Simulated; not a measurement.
Mn₃GaC: single-point calculation

- system: Mn₃GaC (5 atoms in the cell)
- method: DFT PBE, scalar-relativistic, plane waves, PAW, spin-polarised

The structure derives from an entry of the Crystallography Open Database. Figures and captions count atoms from 1; the log counts them from 0 in places.

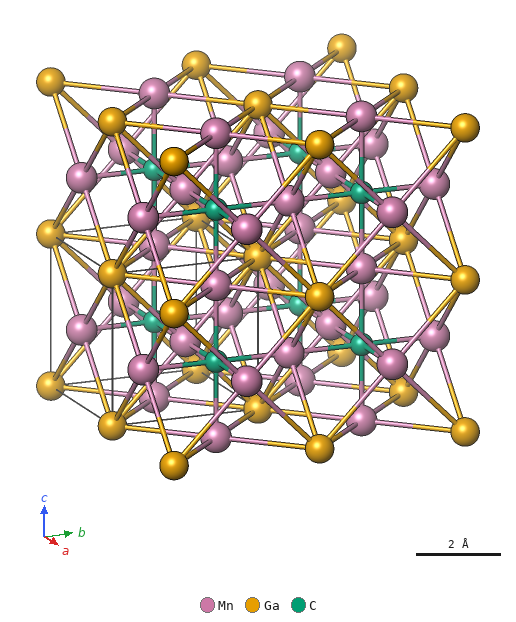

Fig. 1: The structure (ball-and-stick view of the cell of the calculation, repeated 2 × 2 × 2, seen slightly off an axis).

## Input
```yaml
crystal:
  lattice:
    - [3.8060443172, 0.0, 0.0]
    - [0.0, 3.8060443172, 0.0]
    - [0.0, 0.0, 3.8060443172]
  atoms:
    - { symbol: Mn, position: [0.0, 0.5, 0.5], spin: 1.34 }
    - { symbol: Mn, position: [0.5, 0.0, 0.5], spin: 1.34 }
    - { symbol: Mn, position: [0.5, 0.5, 0.0], spin: 1.34 }
    - { symbol: Ga, position: [0.0, 0.0, 0.0] }
    - { symbol: C, position: [0.5, 0.5, 0.5], spin: -0.12 }
basis:
  ecutwfc: 420
kpoints:
  mp_grid: { grid: [10, 10, 10] }
  band_path:
    path: [[0.0, 0.0, 0.0], [0.0, 0.5, 0.0], [0.5, 0.5, 0.0], [0.5, 0.5, 0.5]]
    npoints: 1
hamiltonian:
  xc: pbe
scf:
  occupations: { method: gaussian, width: 0.1 }
  n_extra_bands: 5
output:
  forces: true
  stress: true
  eigenvalues: true
  populations: true
  write_density: true
  write_potential: true
  elf: true
  volumetric_format: npy
magnetization:
  spin_polarized: true
```

Machine: 2 threads of AMD EPYC (Zen 5), 32 GiB of memory available, shared host.

Run as:
```bash
dft run input.yaml --threads 2 --pin off --max-ram 5120MiB --backend cpu --events-out ev --progress --plain --runs-dir out
```

## The program's output
```
Warning: the band count 36 (scf.n_extra_bands) hosts the net moment |M| = 3.9000 μB (N_el = 62) but caps the reachable moment at 2·n_bands − N_el = 10.0000 μB, below the 40 bands that the automatic rule leaves for it — a moment growing past the seed, or the majority channel's smearing tail, pins there with fewer empty majority states than that count leaves; raise or omit scf.n_extra_bands unless the cap is intended
scf.n_extra_bands = 5 over 31 filled bands (N_el = 62.0): the run solves 36 bands
Engine: dft, x86_64-unknown-linux-gnu
Pseudopotentials: kind: paw
Pseudopotential: Mn, paw, valence charge 15, recommended cutoff 420 eV (normal), Mn.paw
Pseudopotential: Ga, paw, valence charge 13, recommended cutoff 420 eV (normal), Ga.paw
Pseudopotential: C, paw, valence charge 4, recommended cutoff 420 eV (normal), C.paw
Functional definition: PBE
  parameter kappa = 0.804
  parameter beta = 0.06672455060314922
  exchange = pbe_x(kappa = kappa, mu = beta*pi^2/3)
  correlation = pbe_c(beta = beta)
Crystal: 5 atoms, lattice volume = 55.134 Å³
Basis set: ecut = 420 eV, 1045 PW (Γ), exchange–correlation on 54×54×54 points (8 copies of the dense FFT grid, shifted against one another)
Bands: 36, of which v1, the nominal top of the filled ones, is band 31 counted from 1 (30 counted from 0)
Symmetry: 48 space group operations
Space group: Pm-3m (ITA 221), of the structure as read, at distance tolerance 3.8e-5 Å
Magnetic group: BNS 221.92 (UNI 1594), of the structure as read, at distance tolerance 3.8e-5 Å
k-points: 56 of 1000
Non-local potential: Mn, projectors of the file, l = 0: 3, l = 1: 2, l = 2: 3, l = 3: 1
Non-local potential: Ga, projectors of the file, l = 0: 2, l = 1: 2, l = 2: 3, l = 3: 1
Non-local potential: C, projectors of the file, l = 0: 2, l = 1: 2, l = 2: 1
PAW form: soft (Blöchl's): semilocal exchange-correlation on the pseudo side does not see the compensation charge
PAW one-centre angular grid: Mn, 590 points (default); XC on 64 Gauss nodes
PAW one-centre angular grid: Ga, 590 points (default); XC on 64 Gauss nodes
PAW one-centre angular grid: C, 110 points (default); XC on 64 Gauss nodes
Initial density: superposition of atomic densities (chi_scale 0.1, normalization cell, long waves kept (reshape's long-wave potential 0.00 eV rms))
Starting moments: Σ|m| = 4.14 μB on 4 of 5 sites
Initial wavefunctions: pseudopotential atomic-orbital guess
Functional: x = pbe(κ = 0.804, μ = 0.2195149727645171), c = pbe(β = 0.06672455060314922)
SCF iter   1: F=—  HF=-15717.320924 eV  |F-HF|=—  |Δ(HF+E_count)|=         —  Δρ=4.08e-2 (↑4.08e-2 ↓3.21e-2)  dr2=2.76e0  dr2_m=2.45e-1  M=3.649 μB ∫|m|=3.920 μB  β_m=0.30  ethr=3.10e-3  ⟨swp⟩=5.0  Hψ=12881  notcnv=0
Mixer restart at iter 1: flushing history
preconditioner: auto → Kerker (q_TF=auto, 2.782 Å⁻¹)  [metal: Δε(μ)=0.013 eV  Ē_g=8.399 eV  σ=0.100 eV  W_gap=0.07  n_scr=18 (ndim 8)  ℏωp=30.8 eV  f_vac=0.000  D(μ)=3.27/eV (n_scr^D=26)]
spin=Collinear: Kerker preconditioning applied to the charge; magnetization (m = ρ↑ − ρ↓) channel mixes plain (no charge-response kernel on spin).
SCF iter   2: F=—  HF=-15724.315521 eV  |F-HF|=—  |Δ(HF+E_count)|=    6.99e0  Δρ=2.99e-2 (↑2.99e-2 ↓2.42e-2)  dr2=1.63e0  dr2_m=1.58e-1  M=3.779 μB ∫|m|=4.086 μB  β_m=0.64  ethr=3.10e-3  ⟨swp⟩=2.0  Hψ=5391  notcnv=0  defer=81
SCF iter   3: F=—  HF=-15731.142455 eV  |F-HF|=—  |Δ(HF+E_count)|=    6.83e0  Δρ=9.81e-3 (↑6.45e-3 ↓9.81e-3)  dr2=1.94e-1  dr2_m=7.59e-3  M=3.932 μB ∫|m|=4.366 μB  β_m=0.65  ethr=2.63e-3  ⟨swp⟩=2.6  Hψ=6238  notcnv=0  defer=81
SCF iter   4: F=—  HF=-15731.001953 eV  |F-HF|=—  |Δ(HF+E_count)|=         —  Δρ=7.49e-3 (↑7.49e-3 ↓3.42e-3)  dr2=6.12e-2  dr2_m=5.67e-3  M=4.039 μB ∫|m|=4.521 μB  β_m=0.65  ethr=3.13e-4  ⟨swp⟩=2.1  Hψ=7518  notcnv=0  defer=81
Mixer restart at iter 4: flushing history
SCF iter   5: F=—  HF=-15731.062353 eV  |F-HF|=—  |Δ(HF+E_count)|=   6.04e-2  Δρ=3.18e-3 (↑2.94e-3 ↓3.18e-3)  dr2=1.33e-2  dr2_m=9.52e-5  M=4.014 μB ∫|m|=4.503 μB  β_m=0.63  ethr=9.87e-5  ⟨swp⟩=2.0  Hψ=6449  notcnv=0  defer=81
SCF iter   6: F=—  HF=-15731.070589 eV  |F-HF|=—  |Δ(HF+E_count)|=   8.24e-3  Δρ=2.02e-3 (↑2.02e-3 ↓1.06e-3)  dr2=4.58e-3  dr2_m=6.60e-4  M=4.037 μB ∫|m|=4.532 μB  β_m=0.69  ethr=2.15e-5  ⟨swp⟩=2.0  Hψ=7476  notcnv=0  defer=81
SCF iter   7: F=—  HF=-15731.072320 eV  |F-HF|=—  |Δ(HF+E_count)|=   1.73e-3  Δρ=5.94e-4 (↑4.28e-4 ↓5.94e-4)  dr2=4.15e-4  dr2_m=2.20e-5  M=4.033 μB ∫|m|=4.534 μB  β_m=0.74  ethr=7.38e-6  ⟨swp⟩=2.0  Hψ=5514  notcnv=0  defer=81
SCF iter   8: F=—  HF=-15731.072593 eV  |F-HF|=—  |Δ(HF+E_count)|=   2.73e-4  Δρ=2.12e-4 (↑2.12e-4 ↓1.94e-4)  dr2=8.59e-5  dr2_m=4.93e-6  M=4.036 μB ∫|m|=4.540 μB  β_m=0.61  ethr=6.69e-7  ⟨swp⟩=2.0  Hψ=6120  notcnv=0  defer=81
SCF iter   9: F=—  HF=-15731.072538 eV  |F-HF|=—  |Δ(HF+E_count)|=   5.46e-5  Δρ=1.34e-4 (↑1.34e-4 ↓6.74e-5)  dr2=1.32e-5  dr2_m=1.14e-6  M=4.037 μB ∫|m|=4.542 μB  β_m=0.81  ethr=1.39e-7  ⟨swp⟩=2.0  Hψ=5910  notcnv=0  defer=81
SCF iter  10: F=—  HF=-15731.072474 eV  |F-HF|=—  |Δ(HF+E_count)|=   6.38e-5  Δρ=3.60e-5 (↑3.60e-5 ↓1.48e-5)  dr2=7.24e-7  dr2_m=1.29e-7  M=4.037 μB ∫|m|=4.542 μB  β_m=0.90  ethr=2.13e-8  ⟨swp⟩=2.0  Hψ=5638  notcnv=0  defer=81
SCF iter  11: F=—  HF=-15731.072475 eV  |F-HF|=—  |Δ(HF+E_count)|=   1.93e-7  Δρ=4.01e-6 (↑2.16e-6 ↓4.01e-6)  dr2=9.92e-9  dr2_m=1.21e-9  M=4.037 μB ∫|m|=4.542 μB  β_m=0.95  ethr=1.17e-9  ⟨swp⟩=2.0  Hψ=6359  notcnv=0  defer=81
SCF iter  12: F=-15731.072475 eV  HF=-15731.072475 eV  |F-HF|=5.40e-10  |Δ(HF+E_count)|=   4.74e-9  Δρ=9.69e-7 (↑6.97e-7 ↓9.69e-7)  dr2=9.80e-10  dr2_m=5.35e-11  M=4.037 μB ∫|m|=4.542 μB  ethr=1.60e-11  ⟨swp⟩=8.2  Hψ=26299  notcnv=0
SCF 1 converged in 12 iterations: F = -15731.072475 eV  dr2 = 9.80e-10
  greatest PAW one-centre occupation: 1.000 electrons in one spin orbital (limit 2), on the Mn atom at site 0 (counted from 0), in its partial waves of l = 0
```

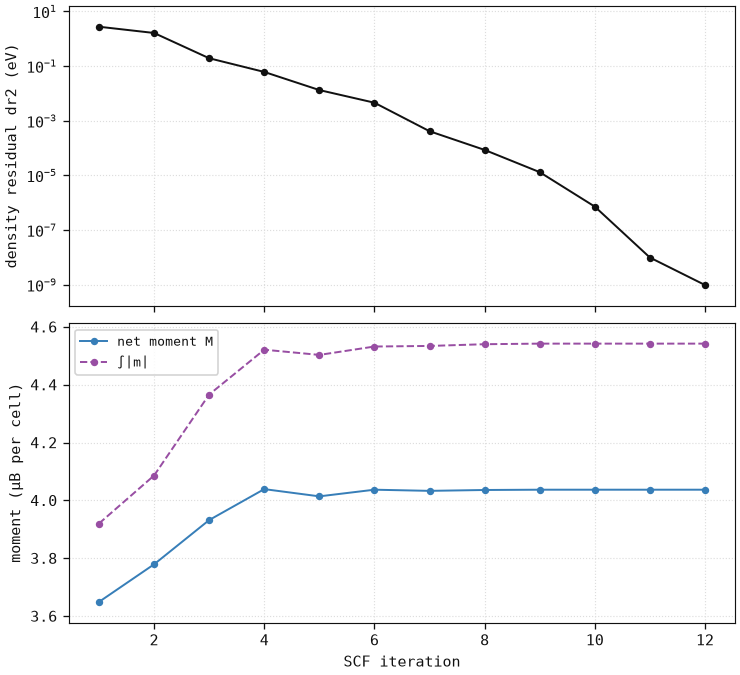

Fig. 2: Convergence of the self-consistent field: density residual dr2 and magnetic moment against the SCF iteration. The residual falls at every step. The net moment goes from 3.6 to 4.0 μB per cell.

```
NSCF: frozen V_eff on 4 k-points
SCF converged after 12 iterations
Magnetization: 4.0369 μB (33.0185 up, 28.9815 down)
Absolute magnetization: 4.5355 μB (∫|ρ↑−ρ↓|, with the PAW one-centre terms)
Spin contamination: 0.0574 ħ² per cell (⟨S²⟩ above its minimum at these occupations)
Per-site moments (μB) at R_I (Å): [(1.2180908154411056, 0.7849966404225), (1.2180908154411043, 0.7849966404225), (1.218090815441105, 0.7849966404225), (-0.07603182314928772, 1.1101528953028152), (-0.10628243225586295, 0.7849966404225)]
Free energy (F): -15731.072475 eV
Harris-Foulkes:  -15731.072475 eV  (|F-HF|=5.40e-10)
Internal energy: -15731.055329 eV  (E = F + TS)
E sigma→0 (E₀):  -15731.063902 eV
Entropy (-TS):   -0.017145 eV (-3.429 meV/atom)
Fermi energy:    16.668988 eV
--- Per-component energies (eV) ---
  E_band       = -550.977654
  E_kinetic    = 1132.900071
  E_local      = -6955.797536  (includes V_loc(G=0)·N_el)
  E_nonlocal   = 1169.651463
  E_hartree    = 2986.250420
  E_xc         = -463.699826
  E_vxc        = -561.745939  (∫ρ·V_xc dr)
  E_paw        = -5984.513472  (= ΣΔE_a)
  E_vpaw       = -1308.488022  (= ΣTr[D̂ρ^β])
  E_aug_tail   = 0.000028  (compensation charges beyond the density's cutoff)
  E_ewald      = -7615.846477
  E_smearing   = -0.017145  (= −TS)
  E_closure    = 0.000000  (closes the sum)
  Σ components = -15731.072475   (vs F -15731.072475, Δ=0.00e0)
--- Forces (eV/Å), atoms counted from 1 ---
  atom   1  Mn     0.00000000     0.00000000     0.00000000
  atom   2  Mn     0.00000000    -0.00000000     0.00000000
  atom   3  Mn     0.00000000    -0.00000000     0.00000000
  atom   4  Ga     0.00000000     0.00000000    -0.00000000
  atom   5  C      0.00000000     0.00000000     0.00000000
  max |Σ_I F_I| component: 8.45e-29 eV/Å
--- Stress (GPa, compression-positive) ---
        0.023502      -0.000000       0.000000
       -0.000000       0.023502       0.000000
        0.000000       0.000000       0.023502
  P = ⅓ Tr σ = 0.0235 GPa (0.235 kbar)
--- Band table (eV; the first three rows and the last of 112) ---
  k-point 0 ↑: bands = ["-63.2378", "-63.1784", "-63.1784", "-32.1202", "-32.1202", "-32.1202", "-31.9301", "-31.9301", "-31.9301", "-31.8715", "-31.8715", "-31.8715", "2.0775", "2.0775", "2.0999", "2.0999", "2.0999", "3.0610", "8.0675", "13.3585", "13.3585", "13.3585", "13.5839", "13.5839", "13.5839", "13.6642", "13.6642", "15.6320", "15.6320", "15.6320", "15.9695", "15.9695", "17.1875", "17.3083", "17.3083", "17.3083"]
  k-point 1 ↑: bands = ["-63.2365", "-63.1797", "-63.1784", "-32.1170", "-32.1170", "-32.1147", "-31.9311", "-31.9311", "-31.9304", "-31.8776", "-31.8738", "-31.8738", "2.0789", "2.0824", "2.1004", "2.1004", "2.1004", "3.1384", "8.1254", "13.0199", "13.2090", "13.2090", "13.3825", "13.6469", "13.6469", "13.7379", "13.7723", "15.5991", "15.6513", "15.6513", "15.9593", "15.9700", "17.1333", "17.3084", "17.3633", "17.3633"]
  k-point 2 ↑: bands = ["-63.2328", "-63.1834", "-63.1784", "-32.1082", "-32.1082", "-32.0987", "-31.9341", "-31.9341", "-31.9311", "-31.8951", "-31.8796", "-31.8796", "2.0825", "2.0953", "2.1015", "2.1018", "2.1018", "3.3560", "8.2716", "12.1705", "12.9684", "12.9684", "13.4490", "13.5642", "13.6663", "13.6663", "13.9483", "15.5097", "15.6918", "15.6918", "15.7558", "15.9692", "16.9752", "17.3088", "17.5311", "17.5311"]
  k-point 55 ↓: bands = ["-61.6609", "-61.6609", "-61.6609", "-31.1122", "-30.7310", "-30.7310", "-30.3851", "-30.3851", "-30.3851", "-30.1739", "-30.1739", "-30.1739", "2.0592", "2.0592", "2.0592", "2.1391", "2.1391", "6.0963", "9.9826", "9.9826", "9.9826", "10.2849", "14.5130", "14.5130", "14.5130", "15.9870", "15.9870", "15.9870", "16.0719", "16.0719", "16.0719", "17.9805", "17.9805", "18.3480", "18.3480", "18.3480"]
--- Löwdin populations: 5 sites ---
  site symbol       q [e]    m [muB]
     0     Mn     14.4120     1.4722
     1     Mn     14.4120     1.4722
     2     Mn     14.4120     1.4722
     3     Ga     13.7369    -0.2074
     4      C      4.7040    -0.1696
  spilling = 0.005210 (of n_electrons = 62.000000)
```

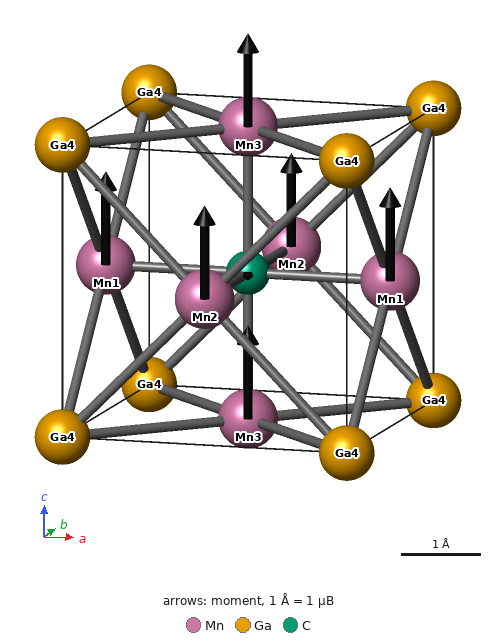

Fig. 3: Magnetic moments of the sites as black arrows (ball-and-stick view of the cell of the calculation, seen slightly off an axis; atoms are numbered from 1 in the order of the input); small moments hardly show. The run is collinear, so the axis drawn is arbitrary. Site moments: all 3 Mn atoms (1.22 μB); C5 (−0.11 μB); Ga4 (−0.08 μB). They are counted near the atoms and needn't add up to the moment of the cell.

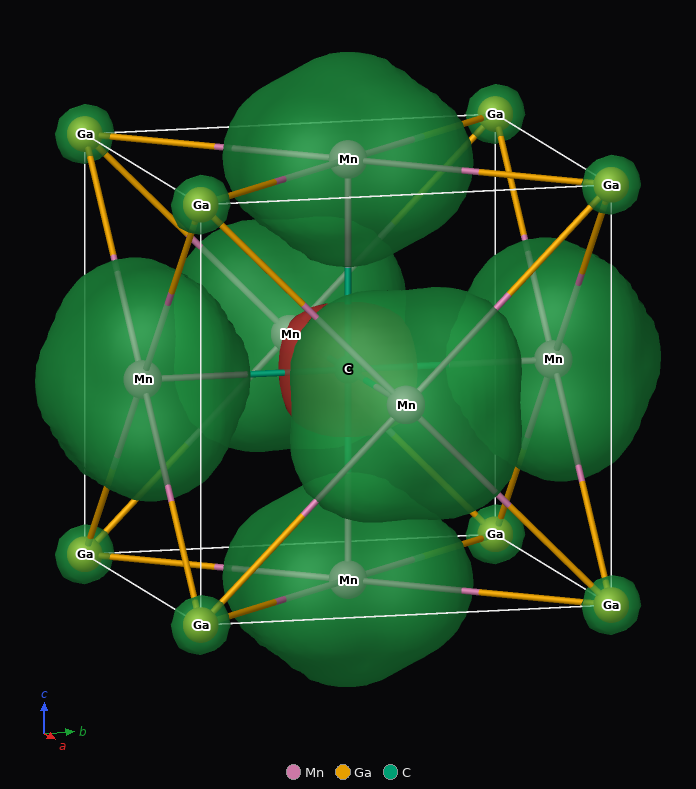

Fig. 4: Isosurfaces of the spin density (up minus down) at +0.04 (green) and −0.04 e/Å³ (red), seen slightly off an axis. Sticks mark near contacts. The outline is the cell set on symmetry axes. The cell of the calculation (5 atoms) carries 4.0 μB net. Core electrons are frozen (PAW), so the fields are smoothed inside the atomic spheres.

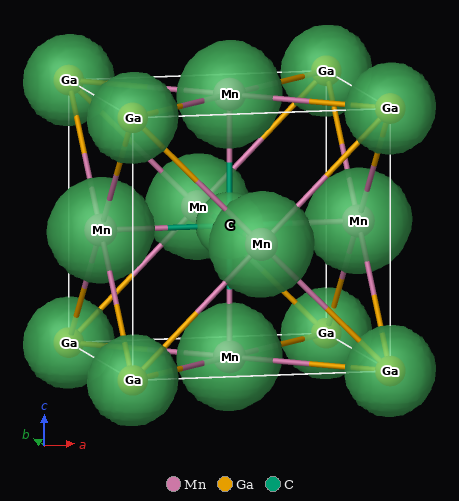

Fig. 5: Isosurface of the valence pseudo-density at 1.5 e/Å³ (green), seen slightly off an axis. Sticks mark near contacts. The outline is the cell set on symmetry axes. At this value the density breaks into separate islands; it holds about 70 % of the electrons treated as valence (semicore included). It is pinched off along the Mn–C (1.90 Å) and Mn–Ga (2.69 Å) contacts. On the grid the lowest density along these lines, outside the cores, is 0.84 e/Å³ (Mn–C, 1.90 Å) and 0.25 e/Å³ (Mn–Ga, 2.69 Å).

## Key numbers

```json
{"quantity": "outcome", "value": "converged"}
{"quantity": "space group (tolerance 0.01 Å)", "value": "Pm-3m (221)"}
{"quantity": "electrons treated", "value": "62"}
{"quantity": "free energy", "value": "−15731.0725 eV"}
{"quantity": "Fermi energy", "value": "16.669 eV"}
{"quantity": "gap on the k-point mesh", "value": "none (metallic)"}
{"quantity": "net moment of the cell", "value": "4.04 μB"}
{"quantity": "integrated absolute moment", "value": "4.54 μB"}
{"quantity": "pressure", "value": "0.02 GPa"}
{"quantity": "largest force (length of the vector)", "value": "under 0.001 eV/Å"}
{"quantity": "wall time", "value": "4.3 s (CPU time 8.1 s)"}
{"quantity": "peak memory", "value": "0.58 GiB"}
```
